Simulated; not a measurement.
# ³⁹K MAS NMR of KAlH₄ at two fields

KAlH₄ in the orthorhombic space group Pnma. The field gradients at the nuclei come from a PBEsol calculation by the program. ³⁹K has spin 3/2. Drawn is its central transition under fast spinning, to second order in the quadrupolar coupling, with 0.74 ppm of broadening; dotted lines mark the isotropic shift.

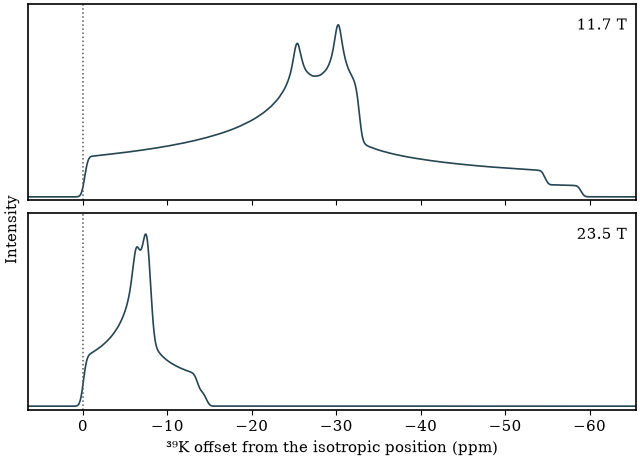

| site | neighbours | atoms in the computed cell | C_Q (MHz) | η |
| --- | --- | --- | --- | --- |
| K | ten H at 2.66 to 3.23 Å | 4 | 0.68 | 0.83 |

The steps and horns of the line aren't separate sites; they belong to crystallites turned differently against the field. The second-order effect pulls the line to the right of its isotropic position, the centre of gravity of K by 26.0 ppm at 11.7 T and by 6.5 ppm at 23.5 T. In ppm it falls with the square of the field, so the line also narrows by the same factor, 4.0.

Measured cost: 1.6 s on 8 threads of Arm Neoverse V2, shared host (SCF and fields at the nuclei, PBEsol, KAlH4, 24 atoms, k-mesh 3×4×3, cutoff 420 eV).
